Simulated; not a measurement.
# Charge state +2 of B_Li in LiF (Fm-3m), part 2 of 2

One charge state (+2) of a substitutional impurity in LiF (Fm-3m), run in a cell of 54 host atoms with 1 Li taken out and 1 B put in.

Plane-wave PAW DFT, PBEsol; relaxation and single points of a defect supercell at fixed charge in a uniform background.

So far. Step 2 (Relaxation, PBEsol): Among the atoms that came to bonding distance: F28–B51 1.43 Å (from 2.00); F32–B51 1.43 Å (from 2.00); F34–B51 1.40 Å (from 2.00).

### 3. Single point on the relaxed structure

Level of this step: plane-wave PAW DFT, PBEsol; single point of a charged defect supercell on the structure relaxed with PBEsol; PAW set soft_1.

The relaxed structure is kept and the sampling changed to a 2×2×2 shifted mesh. This run also reports how far each state near the gap is spread.

The sampling is now a 2×2×2 shifted mesh.

Contents of qp2.point/input.yaml:

```yaml
crystal:
  checkpoint: "../qp2.relax.run"
  host: checkpoint
total_charge: 2
basis:
  ecutwfc: 420
  xc_grid: 2
hamiltonian:
  xc: pbesol
  pseudopotentials: { kind: paw, paw: { folder: soft_1 }, xc_functional: pbe }
kpoints:
  mp_grid: { grid: [2, 2, 2], shift: [0.5, 0.5, 0.5] }
scf:
  occupations: { method: fermi_dirac, width: 0.01 }
  max_iter: 60
output:
  forces: true
  eigenvalues: true
  charged_corrections:
    epsilon: 2.09
    static_epsilon: 9.46
    defect_position: [0.666667, 0.666667, 0.333333]
  eigenstates: { localisation: true }
  populations: true
  band_densities: [{ bands: [v1, v1] }, { bands: [c1, c1] }]
  write_density: true
  write_potential: true
  volumetric_format: npy
checkpoint:
  read: "../qp2.relax.run"
  write: "../qp2.point.run"
  compress: false
  write_wavefunctions: false
  write_every: 100000
```

Started as:

```console
$ dft run input.yaml --threads 4 --pin off --max-ram 7536MiB --backend cpu --events-out ev --progress --plain --runs-dir out
```

Numbers of over 12 decimals in the logs are rounded to 6 here.

Log:

```text
[...]
crystal.checkpoint: the structure is that of <dir>, a `relax` run, at its step 11: its result, under pbesol at a charge of 2 e; 54 atoms read, 0 with a starting moment; crystal.structure_sha256 for this input is
[...]
Crystal: 54 atoms, lattice volume = 434.138 Å³
Basis set: ecut = 420 eV, 8441 PW (Γ), exchange–correlation on 120×120×120 points (8 copies of the dense FFT grid, shifted against one another)
Bands: 188, of which v1, the nominal top of the filled ones, is band 134 counted from 1 (133 counted from 0)
Symmetry: 1 space group operations
[...]
k-points: 4 of 8 (time reversal used)
[...]
SCF iter   6: F=-27133.688665 eV  HF=-27133.688665 eV  |F-HF|=2.93e-9  |Δ(HF+E_count)|=   6.00e-8  Δρ=2.20e-6  dr2=1.37e-8  ethr=3.73e-11  ⟨swp⟩=8.0  Hψ=3994  notcnv=0
SCF 1 converged in 6 iterations: F = -27133.688665 eV  dr2 = 1.37e-8
[...]
SCF converged after 6 iterations
Free energy (F): -27133.688665 eV
[...]
Internal energy: -27133.688665 eV  (E = F + TS)
E sigma→0 (E₀):  -27133.688665 eV
Fermi energy:    5.516342 eV
[...]
--- Forces (eV/Å), atoms counted from 1 ---
  atom   1  Li     0.00092721     0.00150168     0.00238184
  atom   2  F     -0.00023269     0.00101370    -0.00264606
  [... 10 atoms left out ...]
  atom  13  Li     0.00028041    -0.00239527    -0.00092242
  [... 1 atom left out ...]
  atom  15  Li    -0.00033904     0.00915283     0.00810165
  [... 12 atoms left out ...]
  atom  28  F      0.00432591     0.00567641    -0.01860751
  [... 3 atoms left out ...]
  atom  32  F      0.00409324    -0.02036916     0.00399696
  [... 1 atom left out ...]
  atom  34  F      0.02927971     0.00678625     0.00716959
  [... 4 atoms left out ...]
  atom  39  Li     0.00190306    -0.00220260    -0.00141847
  [... 4 atoms left out ...]
  atom  44  F     -0.03826513    -0.00404822    -0.00441198
  [... 1 atom left out ...]
  atom  46  F     -0.00788401    -0.01480075    -0.00350607
  [... 3 atoms left out ...]
  atom  50  F     -0.00770139    -0.00344967    -0.01441906
  atom  51  B      0.00706827     0.00699275     0.00519835
  [... 3 atoms left out ...]
  max |Σ_I F_I| component: 1.39e-5 eV/Å
--- Charged-cell corrections in eV (Makov–Payne, q = +2.000 e, ε = 2.090 of the electrons, 9.460 with the ions) ---
[...]
E_corr1          = +5.256127  (monopole, q²α_M/2εL)
  F Makov-Payne    = n/a  (the rows are of the electrons' constant alone; dft place-levels tells what screens the charge)
[...]
--- Band table (eV) ---
[...]
[... further k-points left out ...]
--- Löwdin populations: 54 sites ---
  site symbol       q [e]
     0     Li      2.2148
     1      F      7.7134
  [... 10 atoms left out ...]
    12     Li      2.2113
  [... 1 atom left out ...]
    14     Li      2.2142
  [... 12 atoms left out ...]
    27      F      7.3524
  [... 3 atoms left out ...]
    31      F      7.3524
  [... 1 atom left out ...]
    33      F      7.3159
  [... 4 atoms left out ...]
    38     Li      2.2112
  [... 4 atoms left out ...]
    43      F      7.3156
  [... 1 atom left out ...]
    45      F      7.7192
  [... 3 atoms left out ...]
    49      F      7.7192
    50      B      2.1911
  [... 3 atoms left out ...]
  spilling = 0.005824 (of n_electrons = 268.000000)
--- Band densities, each state counted as filled ---
  window                                       electrons  max residual (eV)  cut levels
  bands: [v1, v1]                               2.000000             2.7e-9           0
  bands: [c1, c1]                               2.000000             7.6e-5           0
```

Wall time 23 s (4 threads of Arm Neoverse V2, shared host); peak memory 1.8 GiB; 90 s of CPU time.

Under PBEsol at a 2×2×2 shifted mesh the largest force component on this structure is 0.04 eV/Å.

States next to the filling edge at the first k-point, on the run's own zero (eigenstates.tsv). The participation number counts the atoms that a state is spread over, of 54; bands count from 0.

```csv
spin,band,energy (eV),occupation,participation,largest share on,share
both,128,1.072,2.00,14.4,F46,0.14
both,129,1.088,2.00,13.0,F24,0.19
both,130,1.104,2.00,11.2,F52,0.21
both,131,1.107,2.00,13.8,F46,0.14
both,132,1.196,2.00,12.8,F46,0.14
both,133,1.320,2.00,5.4,F46,0.26
both,134,9.706,0.00,37.5,F44,0.06
both,135,10.558,0.00,24.3,Li23,0.10
both,136,11.290,0.00,30.3,B51,0.08
both,137,11.603,0.00,44.5,F26,0.04
both,138,11.670,0.00,27.9,F32,0.08
```

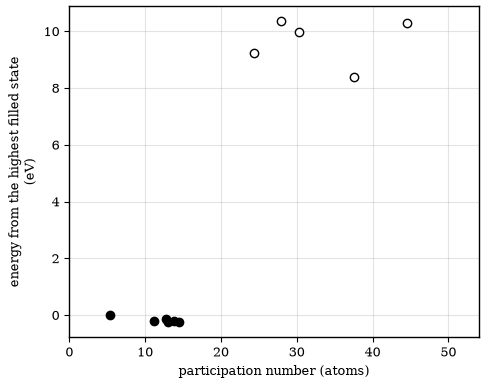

States next to the filling edge at the first k-point: energy against spread. Filled marks are occupied, open marks empty.

Under PBEsol at the first k-point of a 2×2×2 shifted mesh, the highest filled state is spread over 5 of 54 atoms, and the lowest empty one, 8.39 eV above it, is spread over 38 of 54 atoms.

Löwdin populations of the atoms near the centre, and their excess over far atoms of the same element, which can also hold differences between inequivalent host sites (the log counts sites from 0):

```csv
atom,distance from the centre (Å),electrons,excess
B51,0.60,2.191,-
F44,1.24,7.316,-0.400
F34,1.25,7.316,-0.399
F32,1.84,7.352,-0.363
F28,1.85,7.352,-0.363
F50,2.22,7.719,0.004
F46,2.23,7.719,0.004
Li15,2.72,2.214,0.002
```

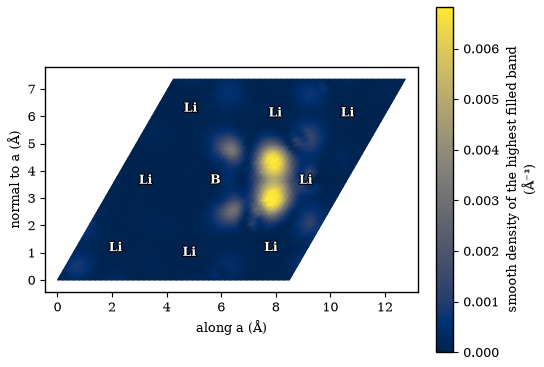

Smooth density of the highest filled band in the ac plane at fractional y = 0.667, through the centre, with atoms of Li and B within 0.45 Å of it.

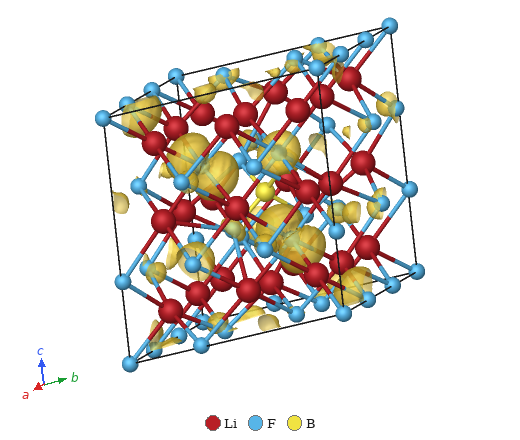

Surface of smooth density of the highest filled band = 0.031 Å⁻³, which holds about 70 % of the integral of its size. Bonds to atoms that aren't drawn are left out.

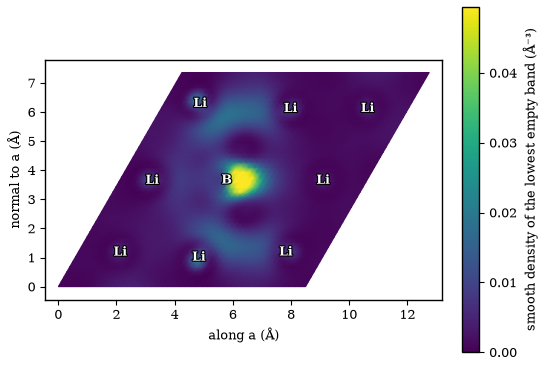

Smooth density of the lowest empty band in the ac plane at fractional y = 0.667, through the centre, with atoms of Li and B within 0.45 Å of it.

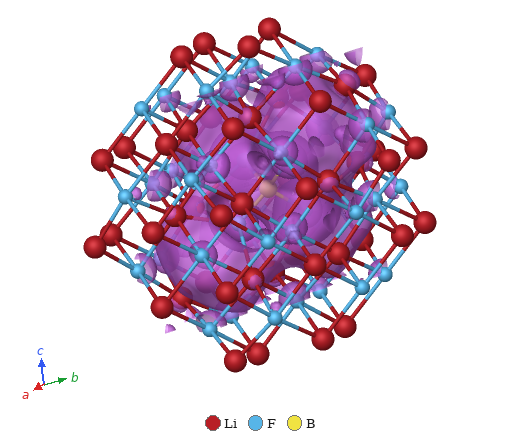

Surface of smooth density of the lowest empty band = 0.0064 Å⁻³, which holds about 70 % of the integral of its size. Atoms within 5.5 Å of the centre are drawn.

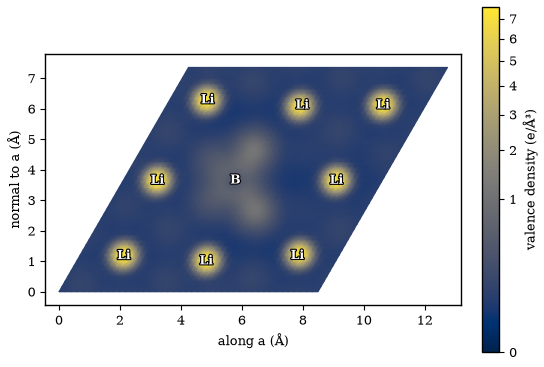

Valence density in the ac plane at fractional y = 0.667, through the centre, with atoms of Li and B within 0.45 Å of it. It is the smooth field of the valence electrons, not physical close to the nuclei. The colour scale is stretched toward low values.

From the caveats of place-levels on the PBEsol run of this state at a 2×2×2 shifted mesh, each cut to its opening words:

- charge +2: it parts from the run at its places by a charge that spreads by about 2 Å along one vector (1.2 Å or more is wide), by its potential at epsilon 2.09, taken for [...]
- charge +2: its alignment with the host at atomic sites is doubtful: the cell is too small to show whether the defect's potential has decayed: take a larger one

### 4. Summary of results

- charge: +2
- total moment: none, the run has no spin polarisation
- energy gained in the first finished relaxation of this state as set up: 7.32 eV, from the randomly displaced start
- largest displacement from the ideal sites: 0.76 Å
- neighbours of B51: F 1.40, F 1.40, F 1.43, F 1.43, Li 2.56, F 2.68, F 2.68 Å
- move of B51 off its site: 0.60 Å
- highest filled state at the first k-point: spread over 5 of 54 atoms
- lowest empty state at the first k-point: 8.39 eV above it, spread over 38 of 54 atoms

At charge +2 the cell relaxes by 7.32 eV from its start (a figure that depends in part on that start) in its first finished relaxation; after the last one (PBEsol) atoms stand up to 0.76 Å from the ideal sites; at the first k-point the highest filled state is spread over 5 of 54 atoms and the lowest empty one lies 8.39 eV above it. place-levels (PBEsol) holds charge +2 at 0 μB, and puts (+2/+1) at 5.67 eV above the valence top, with a gap of 9.06 eV. The energy fell by 7.319 eV from the randomly displaced start; against the sites as typed, F44 ends farthest off, by 0.76 Å, once the mean shift is taken out. Against a neutral run at the same places, place-levels reads the difference in charge as wide (2.05 Å where it is widest against the cell, wide from 1.20 Å); the carrier so read can be that of either run. What this leaves open: the images are only 8.5 Å apart; PBEsol makes the gap too small and tends to spread out bound carriers.

[Logs are printed without paths, hosts, clocks, repeated set-up lines and the standing remarks that a program may print on its own settings, such as how far it seeks lower states.]

[Hosts, paths, dates, database ids (printed as entryN), source tags and the programs' standing remarks are cut or masked in the printed files.]

[A defect's name tells the site on which it was built; relaxed atoms can leave that site.]

[For some hosts the program warned that the k-mesh of the response run may be too coarse for force constants and the static dielectric constant; such warnings are not shown here.]
